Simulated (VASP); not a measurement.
## TiGe: pressure against volume, fitted and tested on a withheld row

System: TiGe, 1 Ge and 1 Ti in the cell, space group Fm-3m. It takes the structure of COD entry 1539492, ZrC (space group 225 there), with all of its atoms replaced by other elements, volume scaled by an estimate. From the study “A VASP study of TiGe (RPBE + D4): structure first, properties next”.

Method: RPBE with D4; plane waves and PAW (Ge_d, Ti_sv); invented cell (VASP 6.6.1). Settings shared by all rows: PAW datasets (Ge_d, Ti_sv), PAW release PBE 64, 8×8×8 k-mesh, ENCUT 410 eV, ISMEAR 0, SIGMA 0.05 eV. Spin-orbit coupling is left out; it would split some degenerate bands. The k-sampling is coarse for a metal, so the Fermi level, pressures and the shape of the cell carry errors. All values are for a static lattice at zero temperature.

Each row is one run; the cell is scaled evenly and the fractional positions agree within 0.0002.

Computed values, one withheld:

```csv
volume (Å³/atom),pressure (GPa)
16.03,8.08
16.371,5.09
16.712,2.40
17.053,0.04
17.394,-2.16
17.735,-4.14
18.076,?
```

Fit the rows given and predict the pressure at volume = 18.076 Å³/atom.

**Law.** The bulk modulus is B = −dP/d ln V, and it changes with volume, so the pressure is fitted as a parabola in u = ln(V/17.053). In symbols, P = c0 + c1 u + c2 u², with pressure in GPa.

**Fit.** Least squares on 6 rows gives c0 = 0.0058313, c1 = -114.984 and c2 = 246.669.

```
volume (Å³/atom)          u  computed     fit  computed − fit
           16.03  -0.061864      8.08   8.063           0.017
          16.371  -0.040815      5.09   5.110          -0.020
          16.712  -0.020199      2.40   2.429          -0.029
          17.053          0      0.04   0.006           0.034
          17.394   0.019799     -2.16  -2.174           0.014
          17.735   0.039214     -4.14  -4.124          -0.016
```

At V = 17.053, where u = 0, the slope gives B = −dP/d ln V = 115 GPa. The fit crosses zero pressure at u = 5.1e-5, V = 17.05 Å³/atom.

The printed pressures lie about 0.54 GPa under −dE/dV of the same runs, a sign of an unconverged basis, so the zero of this fit need not be the minimum of the energy.

**Prediction.** At volume = 18.076 Å³/atom, u = 0.058259, so the law predicts -5.856 GPa. The computed value is -5.93 GPa, 0.074 below the prediction (1.3 % of it). The row lies beyond the fitted rows, so this is an extrapolation. The miss is 3.2 times the rms residual of the fit, 0.023.

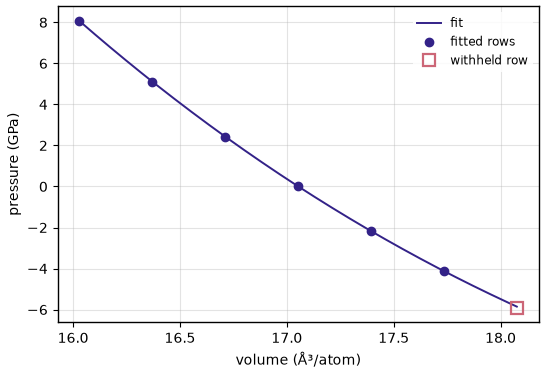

The rows, the fitted law and the withheld row.

Wall times in the study that this comes from, which may hold more runs than are used here (VASP, SCF, RPBE+D4, TiGe, 2 atoms, k-mesh 8×8×8, cutoff 410 eV): 7 runs, 17 to 28 s each, on 1 MPI rank of AMD EPYC 7R43 (Zen 3), shared host.

[Lines on the potential files, build, host, timing and source positions are cut from VASP's logs without a mark.]

[Logs are printed without paths, hosts, clocks, repeated set-up lines and the standing remarks that a program may print on its own settings, such as how far it seeks lower states.]

[Hosts, paths, dates, database ids (printed as entryN), source tags and the programs' standing remarks are cut or masked in the printed files.]

[A measured line is paired with the nearest computed mode of its activity, which favours agreement.]

[In band tables of VASP the shares of atoms and orbitals are scaled to a sum of 1 inside the atoms' spheres.]
